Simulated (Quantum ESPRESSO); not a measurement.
# AlAs (F-43m): phonons against volume, part 5 of 8

Aim: how the vibrations of AlAs shift with volume, and the expansion that follows.

What experiment has found for this phase:
- heat capacity C_P per formula unit 45.8 J/mol/K and bulk modulus 77 GPa near room temperature (given in “High-Throughput Prediction of Finite-Temperature Properties using the Quasi-Harmonic Approximation”, 2016, arXiv:1603.06924)

Quantum ESPRESSO 7.5; DFT PBE, scalar-relativistic, plane waves, GBRV ultrasoft pseudopotentials.

So far. Step 4 (Ground state at this cell): On a basis chosen for the relaxed cell the pressure is 0.004 GPa, small enough for phonons. Step 5 (Zone-centre response): The Born charges sum to zero within 0.077 e; the rest is removed before use. Acoustic frequencies in this log differ from zero by the error of the sum rule, which ph.x does not impose.

## Step 6: Forces on a displaced cell

System of this step: AlAs. The cell holds 54 atoms: 27 Al and 27 As. Its edges and angles: a = 12.163 Å, b = 12.163 Å, c = 12.163 Å, α = 60.0°, β = 60.0°, γ = 60.0°. It derives from AlAs, repeated 3×3×3.

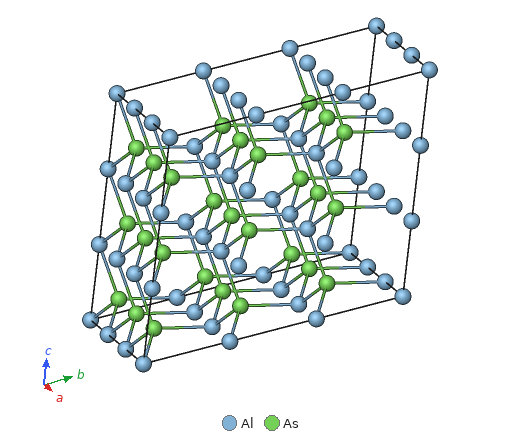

The cell of this step (aluminium light blue, arsenic green). Bonds to atoms that aren't drawn are left out. Some periodic images of atoms are drawn too.

Contents of disp-00001.in:

```
&control
   calculation = 'scf'
   prefix = 'x'
   outdir = './tmp'
   pseudo_dir = './pseudo'
   tprnfor = .true.
   disk_io = 'none'
/
&system
   ibrav = 0
   nat = 54
   ntyp = 2
   ecutwfc = 40.0
   ecutrho = 240.0
   occupations = 'fixed'
   nbnd = 110
/
&electrons
   conv_thr = 1.0d-11
   mixing_beta = 0.7
   electron_maxstep = 100
/
ATOMIC_SPECIES
 Al     26.9815  Al.upf
 As     74.9216  As.upf
CELL_PARAMETERS angstrom
     0.000000000    8.600367222    8.600367222
     8.600367222    0.000000000    8.600367222
     8.600367222    8.600367222    0.000000000
ATOMIC_POSITIONS crystal
 Al     0.001644364   0.000000000   0.000000000
 Al     0.333333333   0.000000000   0.000000000
 Al     0.666666667   0.000000000   0.000000000
 Al     0.000000000   0.333333333   0.000000000
 Al     0.333333333   0.333333333   0.000000000
 Al     0.666666667   0.333333333   0.000000000
 Al     0.000000000   0.666666667   0.000000000
 Al     0.333333333   0.666666667   0.000000000
 Al     0.666666667   0.666666667   0.000000000
 Al     0.000000000   0.000000000   0.333333333
 Al     0.333333333   0.000000000   0.333333333
 Al     0.666666667   0.000000000   0.333333333
 Al     0.000000000   0.333333333   0.333333333
 Al     0.333333333   0.333333333   0.333333333
 Al     0.666666667   0.333333333   0.333333333
 Al     0.000000000   0.666666667   0.333333333
 Al     0.333333333   0.666666667   0.333333333
 Al     0.666666667   0.666666667   0.333333333
 Al     0.000000000   0.000000000   0.666666667
 Al     0.333333333   0.000000000   0.666666667
 Al     0.666666667   0.000000000   0.666666667
 Al     0.000000000   0.333333333   0.666666667
 Al     0.333333333   0.333333333   0.666666667
 Al     0.666666667   0.333333333   0.666666667
 Al     0.000000000   0.666666667   0.666666667
 Al     0.333333333   0.666666667   0.666666667
 Al     0.666666667   0.666666667   0.666666667
 As     0.083333333   0.083333333   0.083333333
 As     0.416666667   0.083333333   0.083333333
 As     0.750000000   0.083333333   0.083333333
 As     0.083333333   0.416666667   0.083333333
 As     0.416666667   0.416666667   0.083333333
 As     0.750000000   0.416666667   0.083333333
 As     0.083333333   0.750000000   0.083333333
 As     0.416666667   0.750000000   0.083333333
 As     0.750000000   0.750000000   0.083333333
 As     0.083333333   0.083333333   0.416666667
 As     0.416666667   0.083333333   0.416666667
 As     0.750000000   0.083333333   0.416666667
 As     0.083333333   0.416666667   0.416666667
 As     0.416666667   0.416666667   0.416666667
 As     0.750000000   0.416666667   0.416666667
 As     0.083333333   0.750000000   0.416666667
 As     0.416666667   0.750000000   0.416666667
 As     0.750000000   0.750000000   0.416666667
 As     0.083333333   0.083333333   0.750000000
 As     0.416666667   0.083333333   0.750000000
 As     0.750000000   0.083333333   0.750000000
 As     0.083333333   0.416666667   0.750000000
 As     0.416666667   0.416666667   0.750000000
 As     0.750000000   0.416666667   0.750000000
 As     0.083333333   0.750000000   0.750000000
 As     0.416666667   0.750000000   0.750000000
 As     0.750000000   0.750000000   0.750000000
K_POINTS automatic
 2 2 2 0 0 0
```

Run with:

```console
$ OMP_NUM_THREADS=1 mpirun -n 2 pw.x -nk 2 -in disp-00001.in > disp-00001.out
```

What it wrote:

```text
[banner, memory and clock lines left out]
Program PWSCF v.7.5

     Message from routine setup:
     using ibrav=0 with symmetry is DISCOURAGED, use correct ibrav instead

     G-vector sticks info

     bravais-lattice index     =            0
     lattice parameter (alat)  =      22.9843  a.u.
     unit-cell volume          =    8585.7370 (a.u.)^3
     number of atoms/cell      =           54
     number of atomic types    =            2
     number of electrons       =       216.00
     number of Kohn-Sham states=          110
     kinetic-energy cutoff     =      40.0000  Ry
     charge density cutoff     =     240.0000  Ry
     scf convergence threshold =      1.0E-11
     mixing beta               =       0.7000
     number of iterations used =            8  plain     mixing
     Exchange-correlation= SLA  PW   PBE  PBE
                           (   1   4   3   4   0   0   0)

     celldm(1)=  22.984278  celldm(2)=   0.000000  celldm(3)=   0.000000
     celldm(4)=   0.000000  celldm(5)=   0.000000  celldm(6)=   0.000000

     crystal axes: (cart. coord. in units of alat)
               a(1) = (   0.000000   0.707107   0.707107 )
               a(2) = (   0.707107   0.000000   0.707107 )
               a(3) = (   0.707107   0.707107   0.000000 )

     reciprocal axes: (cart. coord. in units 2 pi/alat)
               b(1) = ( -0.707107  0.707107  0.707107 )
               b(2) = (  0.707107 -0.707107  0.707107 )
               b(3) = (  0.707107  0.707107 -0.707107 )

     PseudoPot. # 1 for Al read from file:
     ./pseudo/Al.upf
     Pseudo is Ultrasoft + core correction, Zval =  3.0
     Using radial grid of  893 points,  3 beta functions with:
                l(1) =   0
                l(2) =   1
                l(3) =   2
     Q(r) pseudized with  8 coefficients,  rinner =    0.900   0.900   0.900
                                                       0.900   0.900

     PseudoPot. # 2 for As read from file:
     ./pseudo/As.upf
     Pseudo is Ultrasoft + core correction, Zval =  5.0
     Using radial grid of  875 points,  6 beta functions with:
                l(1) =   0
                l(2) =   0
                l(3) =   1
                l(4) =   1
                l(5) =   2
                l(6) =   2
     Q(r) pseudized with  8 coefficients,  rinner =    1.300   1.300   1.300
                                                       1.300   1.300

     atomic species   valence    mass     pseudopotential
     Al                3.00    26.98150     Al( 1.00)
     As                5.00    74.92160     As( 1.00)

      2 Sym. Ops. (no inversion) found

   Cartesian axes

     site n.     atom                  positions (alat units)
         1        Al     tau(   1) = (   0.0000000   0.0011627   0.0011627  )
         2        Al     tau(   2) = (   0.0000000   0.2357023   0.2357023  )
         3        Al     tau(   3) = (   0.0000000   0.4714045   0.4714045  )
         4        Al     tau(   4) = (   0.2357023   0.0000000   0.2357023  )
         5        Al     tau(   5) = (   0.2357023   0.2357023   0.4714045  )
         6        Al     tau(   6) = (   0.2357023   0.4714045   0.7071068  )
         7        Al     tau(   7) = (   0.4714045   0.0000000   0.4714045  )
         8        Al     tau(   8) = (   0.4714045   0.2357023   0.7071068  )
         9        Al     tau(   9) = (   0.4714045   0.4714045   0.9428090  )
        10        Al     tau(  10) = (   0.2357023   0.2357023   0.0000000  )
        11        Al     tau(  11) = (   0.2357023   0.4714045   0.2357023  )
        12        Al     tau(  12) = (   0.2357023   0.7071068   0.4714045  )
        13        Al     tau(  13) = (   0.4714045   0.2357023   0.2357023  )
        14        Al     tau(  14) = (   0.4714045   0.4714045   0.4714045  )
        15        Al     tau(  15) = (   0.4714045   0.7071068   0.7071068  )
        16        Al     tau(  16) = (   0.7071068   0.2357023   0.4714045  )
[...]
20        Al     tau(  20) = (   0.4714045   0.7071068   0.2357023  )
        21        Al     tau(  21) = (   0.4714045   0.9428090   0.4714045  )
        22        Al     tau(  22) = (   0.7071068   0.4714045   0.2357023  )
        23        Al     tau(  23) = (   0.7071068   0.7071068   0.4714045  )
        24        Al     tau(  24) = (   0.7071068   0.9428090   0.7071068  )
        25        Al     tau(  25) = (   0.9428090   0.4714045   0.4714045  )
        26        Al     tau(  26) = (   0.9428090   0.7071068   0.7071068  )
        27        Al     tau(  27) = (   0.9428090   0.9428090   0.9428090  )
        28        As     tau(  28) = (   0.1178511   0.1178511   0.1178511  )
        29        As     tau(  29) = (   0.1178511   0.3535534   0.3535534  )
        30        As     tau(  30) = (   0.1178511   0.5892557   0.5892557  )
        31        As     tau(  31) = (   0.3535534   0.1178511   0.3535534  )
        32        As     tau(  32) = (   0.3535534   0.3535534   0.5892557  )
        33        As     tau(  33) = (   0.3535534   0.5892557   0.8249579  )
        34        As     tau(  34) = (   0.5892557   0.1178511   0.5892557  )
        35        As     tau(  35) = (   0.5892557   0.3535534   0.8249579  )
        36        As     tau(  36) = (   0.5892557   0.5892557   1.0606602  )
        37        As     tau(  37) = (   0.3535534   0.3535534   0.1178511  )
        38        As     tau(  38) = (   0.3535534   0.5892557   0.3535534  )
        39        As     tau(  39) = (   0.3535534   0.8249579   0.5892557  )
        40        As     tau(  40) = (   0.5892557   0.3535534   0.3535534  )
        41        As     tau(  41) = (   0.5892557   0.5892557   0.5892557  )
        42        As     tau(  42) = (   0.5892557   0.8249579   0.8249579  )
        43        As     tau(  43) = (   0.8249579   0.3535534   0.5892557  )
[...]
47        As     tau(  47) = (   0.5892557   0.8249579   0.3535534  )
        48        As     tau(  48) = (   0.5892557   1.0606602   0.5892557  )
        49        As     tau(  49) = (   0.8249579   0.5892557   0.3535534  )
        50        As     tau(  50) = (   0.8249579   0.8249579   0.5892557  )
        51        As     tau(  51) = (   0.8249579   1.0606602   0.8249579  )
        52        As     tau(  52) = (   1.0606602   0.5892557   0.5892557  )
        53        As     tau(  53) = (   1.0606602   0.8249579   0.8249579  )
        54        As     tau(  54) = (   1.0606602   1.0606602   1.0606602  )

     number of k points=     6
                       cart. coord. in units 2pi/alat
        k(    1) = (   0.0000000   0.0000000   0.0000000), wk =   0.2500000
[...]
total energy              =   -1270.36418241 Ry
     estimated scf accuracy    <       0.00000028 Ry

     iteration # 12     ecut=    40.00 Ry     beta= 0.70
     Davidson diagonalization with overlap
     ethr =  1.29E-10,  avg # of iterations =  7.2

     total energy              =   -1270.36418263 Ry
     estimated scf accuracy    <       0.00000021 Ry

     iteration # 13     ecut=    40.00 Ry     beta= 0.70
     Davidson diagonalization with overlap
     ethr =  9.57E-11,  avg # of iterations =  2.0

     total energy              =   -1270.36418259 Ry
     estimated scf accuracy    <       0.00000009 Ry

     iteration # 14     ecut=    40.00 Ry     beta= 0.70
     Davidson diagonalization with overlap
     ethr =  4.17E-11,  avg # of iterations =  3.0

     total energy              =   -1270.36418263 Ry
     estimated scf accuracy    <       0.00000002 Ry

     iteration # 15     ecut=    40.00 Ry     beta= 0.70
     Davidson diagonalization with overlap
     ethr =  1.04E-11,  avg # of iterations =  5.5

     total energy              =   -1270.36418263 Ry
     estimated scf accuracy    <       0.00000001 Ry

     iteration # 16     ecut=    40.00 Ry     beta= 0.70
     Davidson diagonalization with overlap
     ethr =  5.46E-12,  avg # of iterations =  3.7

     total energy              =   -1270.36418263 Ry
     estimated scf accuracy    <          1.6E-09 Ry

     iteration # 17     ecut=    40.00 Ry     beta= 0.70
     Davidson diagonalization with overlap
     ethr =  7.53E-13,  avg # of iterations =  5.0

     total energy              =   -1270.36418263 Ry
     estimated scf accuracy    <          3.3E-10 Ry

     iteration # 18     ecut=    40.00 Ry     beta= 0.70
     Davidson diagonalization with overlap
     ethr =  1.52E-13,  avg # of iterations =  3.7

     total energy              =   -1270.36418263 Ry
     estimated scf accuracy    <          1.1E-10 Ry

     iteration # 19     ecut=    40.00 Ry     beta= 0.70
     Davidson diagonalization with overlap
     ethr =  1.00E-13,  avg # of iterations =  2.0

     total energy              =   -1270.36418263 Ry
     estimated scf accuracy    <          1.3E-11 Ry

     iteration # 20     ecut=    40.00 Ry     beta= 0.70
     Davidson diagonalization with overlap
     ethr =  1.00E-13,  avg # of iterations =  1.0

     total energy              =   -1270.36418263 Ry
     estimated scf accuracy    <          3.2E-11 Ry

     iteration # 21     ecut=    40.00 Ry     beta= 0.70
     Davidson diagonalization with overlap
     ethr =  1.00E-13,  avg # of iterations =  1.0

     total energy              =   -1270.36418263 Ry
     estimated scf accuracy    <          1.5E-11 Ry

     iteration # 22     ecut=    40.00 Ry     beta= 0.70
     Davidson diagonalization with overlap
     ethr =  1.00E-13,  avg # of iterations =  1.0

     End of self-consistent calculation

          k = 0.0000 0.0000 0.0000 ( 36661 PWs)   bands (ev):

    -7.1487  -6.2589  -6.2518  -6.2507  -6.2507  -6.2507  -6.2507  -6.2495
    -6.2431  -5.9346  -5.9293  -5.9291  -5.9290  -5.9288  -5.9236  -5.4335
    -5.4233  -5.4223  -5.4221  -5.4215  -5.4213  -5.4213  -5.4211  -5.4206
    -5.4203  -5.4193  -5.4087  -0.4485  -0.4456  -0.4445  -0.4428  -0.4424
    -0.4419  -0.4419  -0.4415  -0.4411  -0.4395  -0.4383  -0.4356   0.1252
     0.1278   0.1304   0.1305   0.1305   0.1305   0.1331   0.1356   0.2886
     0.2905   0.2910   0.2911   0.2915   0.2936   1.1383   1.1401   1.1428
     1.1438   1.1442   1.1446   1.1446   1.1450   1.1453   1.1463   1.1492
     1.1508   2.7881   2.7919   2.7919   2.7935   2.7941   2.7941   2.7941
     2.7942   2.7948   2.7962   2.7963   2.7998   3.0333   3.0365   3.0369
     3.0380   3.0387   3.0391   3.0391   3.0395   3.0401   3.0412   3.0417
     3.0451   3.8689   3.8768   3.8774   3.8780   3.8801   3.8803   3.8804
     3.8804   3.8806   3.8806   3.8806   3.8808   3.8830   3.8835   3.8841
     3.8924   4.5270   4.5290   4.5311   6.2627   6.7261

          k =-0.3536-0.3536 0.3536 ( 36662 PWs)   bands (ev):

    -6.8932  -6.8930  -6.2885  -6.2832  -6.2819  -6.2819  -6.2806  -6.2757
    -5.8697  -5.8642  -5.8639  -5.8639  -5.8635  -5.8586  -5.8093  -5.4617
    -5.4553  -5.4543  -5.4543  -5.4533  -5.4493  -5.4241  -5.4212  -5.4210
[...]
4.2690   4.2722   4.2722   4.2757   6.5076   6.6379

          k =-0.7071 0.0000 0.0000 ( 36768 PWs)   bands (ev):

[...]
4.1903   4.1917   4.1918   4.1931   6.0200   6.8014

          k = 0.3536-0.3536-0.3536 ( 36662 PWs)   bands (ev):

[...]
4.2669   4.2706   4.2742   4.2742   6.5068   6.6372

          k =-0.3536-0.3536-0.3536 ( 36662 PWs)   bands (ev):

[...]
4.2702   4.2703   4.2739   4.2778   6.5084   6.6393

          k = 0.0000-0.7071 0.0000 ( 36768 PWs)   bands (ev):

[...]
-0.0438  -0.0420  -0.0412  -0.0405  -0.0396  -0.0388  -0.0381  -0.0363
     1.2528   1.2549   1.2556   1.2577   1.7041   1.7066   1.7066   1.7091
     1.9005   1.9024   1.9029   1.9045   1.9049   1.9065   1.9067   1.9084
     1.9378   1.9382   1.9387   1.9391   2.4225   2.4240   2.4689   2.4701
     2.4716   2.4723   2.4730   2.4737   2.4753   2.4762   2.5053   2.5059
     2.9024   2.9039   2.9065   2.9073   2.9331   2.9348   2.9365   2.9369
     2.9372   2.9376   2.9396   2.9420   3.2946   3.2991   3.3016   3.3017
     3.3022   3.3022   3.3048   3.3093   3.7687   3.7707   3.7736   3.7758
     4.1879   4.1908   4.1925   4.1957   6.0200   6.8014

     highest occupied, lowest unoccupied level (ev):     4.5311    6.0200

!    total energy              =   -1270.36418263 Ry
     estimated scf accuracy    <          6.8E-13 Ry

     The total energy is the sum of the following terms:
     one-electron contribution =     100.73907558 Ry
     hartree contribution      =      45.49649217 Ry
     xc contribution           =    -968.19043453 Ry
     ewald contribution        =    -448.40931586 Ry

     convergence has been achieved in  22 iterations

     Forces acting on atoms (cartesian axes, Ry/au):

     atom    1 type  1   force =    -0.00018190   -0.00509356   -0.00509356
     atom    2 type  1   force =    -0.00014284    0.00031669    0.00031669
     atom    3 type  1   force =     0.00014711    0.00031195    0.00031195
     atom    4 type  1   force =     0.00024021   -0.00041937    0.00022050
     atom    5 type  1   force =    -0.00000003    0.00009005    0.00008972
     atom    6 type  1   force =    -0.00024016    0.00021754   -0.00042075
     atom    7 type  1   force =     0.00009444   -0.00027441    0.00007445
     atom    8 type  1   force =    -0.00009613    0.00007377   -0.00027584
     atom    9 type  1   force =    -0.00000009    0.00008940    0.00009029
     atom   10 type  1   force =     0.00024021    0.00022050   -0.00041937
     atom   11 type  1   force =    -0.00000003    0.00008972    0.00009005
     atom   12 type  1   force =    -0.00024016   -0.00042075    0.00021754
     atom   13 type  1   force =     0.00009590   -0.00000587   -0.00000587
     atom   14 type  1   force =    -0.00009611   -0.00000636   -0.00000636
     atom   15 type  1   force =     0.00000038    0.00001315    0.00001315
     atom   16 type  1   force =    -0.00000131   -0.00002163   -0.00002071
[...]
atom   47 type  2   force =     0.00003434   -0.00001614   -0.00004472
     atom   48 type  2   force =    -0.00003411   -0.00004415   -0.00001566
     atom   49 type  2   force =    -0.00002752    0.00004596   -0.00002156
     atom   50 type  2   force =    -0.00000011   -0.00001922   -0.00001928
     atom   51 type  2   force =     0.00002733   -0.00002102    0.00004557
     atom   52 type  2   force =    -0.00002306    0.00001136    0.00001136
     atom   53 type  2   force =     0.00002323    0.00001171    0.00001171
     atom   54 type  2   force =     0.00000001   -0.00001110   -0.00001110

     Total force =     0.008841     Total SCF correction =     0.000002
     Message from routine punch:
     Nothing written, as per user request (disk_io='none')
```

It took 18 min on 2 MPI ranks of Intel Xeon 6975P-C (Granite Rapids), shared host.

This step gave:

```
gap on the k-mesh : 1.489 eV
```

Force (size) by element, in eV/Å:

| element | atoms | mean | spread (r.m.s.) | least | largest |
| --- | --- | --- | --- | --- | --- |
| Al | 27 | 0.012 | 0.034 | 0.000 | 0.185 |
| As | 27 | 0.009 | 0.023 | 0.000 | 0.091 |

The atoms with the largest values:

| atom | x, y, z (Å) | force (eV/Å) |
| --- | --- | --- |
| Al1 | 0.00, 0.01, 0.01 | -0.005, -0.131, -0.131 |
| As28 | 1.43, 1.43, 1.43 | 0.046, 0.055, 0.055 |
| As30 | 1.43, 7.17, 7.17 | -0.042, 0.052, 0.052 |
| Al4 | 2.87, 0.00, 2.87 | 0.006, -0.011, 0.006 |
| Al10 | 2.87, 2.87, 0.00 | 0.006, 0.006, -0.011 |
| Al6 | 2.87, 5.73, 8.60 | -0.006, 0.006, -0.011 |
| Al12 | 2.87, 8.60, 5.73 | -0.006, -0.011, 0.006 |
| As34 | 7.17, 1.43, 7.17 | 0.000, 0.009, 0.010 |

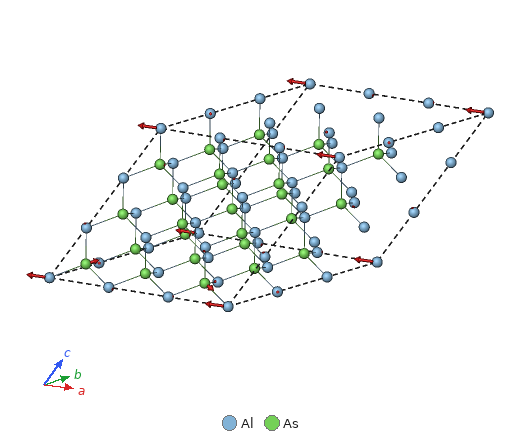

Force as arrows, the longest 0.185 eV/Å. Bonds to atoms that aren't drawn are left out. Some periodic images of atoms are drawn too.

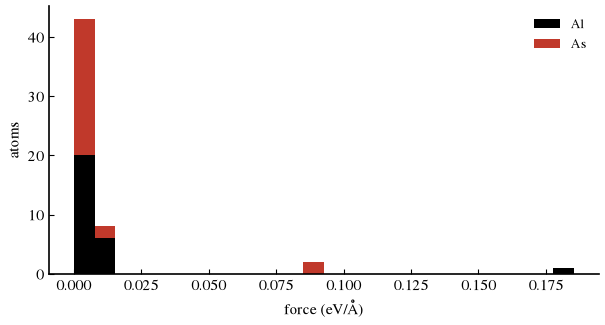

Force as a stacked histogram.

At this level the gap is 1.49 eV on the k-mesh of the self-consistent run, which can miss the band edges.

## Step 7: Forces on a displaced cell

One atom (for the harmonic constants) or a pair of atoms (for the cubic ones) is moved by a few hundredths of an ångström; the forces on all atoms give a column of force constants. The threshold is tight because the forces are small.

disp-00002.in, as its differences from disp-00001.in of step 6:

```diff
@@ -30,3 +30,3 @@
 ATOMIC_POSITIONS crystal
- Al     0.001644364   0.000000000   0.000000000
+ Al     0.000000000   0.000000000   0.000000000
  Al     0.333333333   0.000000000   0.000000000
@@ -57,3 +57,3 @@
  Al     0.666666667   0.666666667   0.666666667
- As     0.083333333   0.083333333   0.083333333
+ As     0.084977697   0.083333333   0.083333333
  As     0.416666667   0.083333333   0.083333333
```

Run with:

```console
$ OMP_NUM_THREADS=1 mpirun -n 2 pw.x -nk 2 -in disp-00002.in > disp-00002.out
```

What it wrote:

```text
[banner, memory and clock lines left out]
Program PWSCF v.7.5

     Message from routine setup:
     using ibrav=0 with symmetry is DISCOURAGED, use correct ibrav instead

     G-vector sticks info

     bravais-lattice index     =            0
     lattice parameter (alat)  =      22.9843  a.u.
     unit-cell volume          =    8585.7370 (a.u.)^3
     number of atoms/cell      =           54
     number of atomic types    =            2
     number of electrons       =       216.00
[...]
atom    1 type  1   force =     0.00164291    0.00203743    0.00203743
     atom    2 type  1   force =    -0.00180402    0.00215387    0.00215387
     atom    3 type  1   force =     0.00000127   -0.00010822   -0.00010822
[...]
atom   53 type  2   force =     0.00000003    0.00000101    0.00000101
     atom   54 type  2   force =    -0.00000901   -0.00000014   -0.00000014

     Total force =     0.009281     Total SCF correction =     0.000002
     Message from routine punch:
     Nothing written, as per user request (disk_io='none')
[key lines of the parts left out:]
!    total energy              =   -1270.36417110 Ry
convergence has been achieved in  22 iterations
```

Wall time 18 min (2 MPI ranks); 36 min of CPU time.

(Part 5 of 8 ends here.)

[Logs are printed without paths, hosts, clocks, repeated set-up lines and the standing remarks that a program may print on its own settings, such as how far it seeks lower states.]

[Hosts, paths, dates, database ids (printed as entryN), source tags and the programs' standing remarks are cut or masked in the printed files.]

[A step with changed settings may run another functional than the one named; its input shows which.]

[Of the runs on displaced cells, only some may be shown.]
